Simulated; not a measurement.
# Single-point calculation, with input and output: PdS₂ (charge −1)

The run: single-point calculation of PdS₂, charge −1, multiplicity 2. Method and program: UKS r2SCAN-D4/def2-TZVPD.

The geometry comes from this level: B3LYP-D4/def2-TZVP.

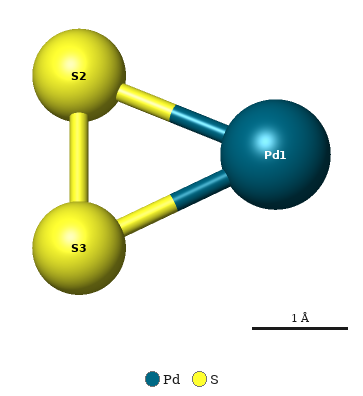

**Figure 1.** The structure (ball-and-stick view, seen at a tilt; atoms are numbered from 1 in the order of the input). Sticks mark near contacts. Bond lengths as drawn: Pd–S 2.31 Å and S–S 2.02 Å.

The input
```yaml
crystal:
  periodic: [false, false, false]
  atoms:
    - {symbol: Pd, position_ang: [-1.065145, 0.586355, 0.659512]}
    - {symbol: S, position_ang: [1.137336, -0.069359, 0.448196]}
    - {symbol: S, position_ang: [-0.072191, -0.516996, -1.107717]}
basis:
  gaussian: {orbitals: def2-TZVPD, initial_orbitals: start.molden}
total_charge: -1
magnetization: {spin_polarized: true, initial_magnetization: 1}
hamiltonian: {xc: r2scan, dispersion: d4}
scf: {omitted_lower_state_checks: [starts]}
output: {orbitals: {seedname: orbitals}}
```

Run on 2 threads of Arm Neoverse V2, 23 GiB of memory available, shared host.

Command:
```bash
dft run in.yaml --threads 2 --pin off --events-out ev --progress --plain --max-ram 4352MiB
```

The program's output
```
Functional definition: r2SCAN
  name "r2SCAN"
  cite "Furness, Kaplan, Ning, Perdew & Sun, J. Phys. Chem. Lett. 11, 8208 (2020) doi:10.1021/acs.jpclett.0c02405"
  cite "Furness, Kaplan, Ning, Perdew & Sun, J. Phys. Chem. Lett. 11, 9248 (2020) doi:10.1021/acs.jpclett.0c03077"
  parent r2scan
  parameter k0 = 0.174
  parameter k1 = 0.065
  parameter a1 = 4.9479
  exchange = r2scan_x(k0 = k0, k1 = k1, a1 = a1)
  correlation = r2scan_c
these checks for a lower state are left out or cut short: starts
945 factors; their error is unknown
mean field evaluation 1: about -25153.7175 eV, gradient 5.6e0 eV
mean field evaluation 2: about -25153.7655 eV, gradient 1.2e-1 eV
mean field evaluation 4: about -25153.7541 eV, gradient 6.3e-3 eV
mean field evaluation 8: about -25153.7541 eV, gradient 1.9e-5 eV
mean field -25153.75411768 eV, -924.3834139978 hartree, gradient 9.2e-6 eV, S^2 0.761719; 0 other end points of the search recorded, 0 dependent functions left out
reference -25153.75415684 eV, -924.3834154369 hartree; 26, 25 occupied and 106, 107 virtual orbitals, 945 factors
Total energy: -25153.77812900 eV, -924.3842963976 hartree
Checks for a lower state left out: starts
```

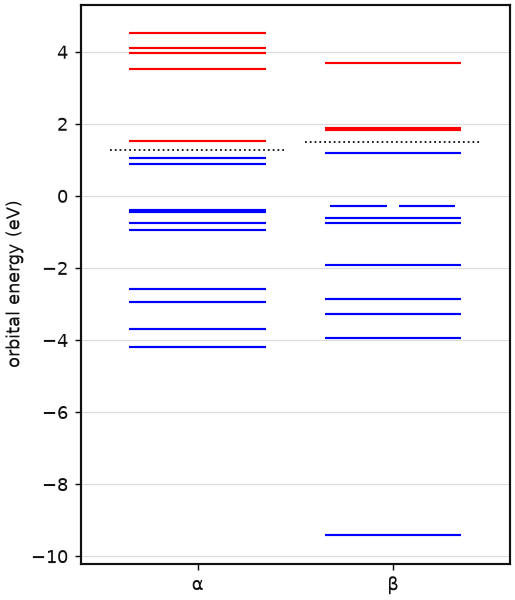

**Figure 2.** Orbital energies near the frontier for α and β spins; the dotted line parts filled from empty levels, and levels within 0.02 eV of each other stand side by side. α: highest filled 1.05 eV, lowest empty 1.52 eV, 0.47 eV apart; β: highest filled 1.19 eV, lowest empty 1.83 eV, 0.64 eV apart.

Summary

| quantity | value |
| --- | --- |
| outcome | converged |
| total energy | −25153.7781 eV |
| mean-field energy | −25153.7542 eV |
| dispersion energy | −0.0240 eV |
| ⟨S²⟩ | 0.762 |
| SCF solution under orbital rotations | stable |
| HOMO (either spin) | 1.19 eV |
| LUMO (either spin) | 1.52 eV |
| wall time | 10 s (CPU time 19 s) |
| peak memory | 0.27 GiB |

Remarks

The highest filled orbital lies above zero: either the extra electron isn't bound at this level, or the self-interaction error of the functional lifts the level.
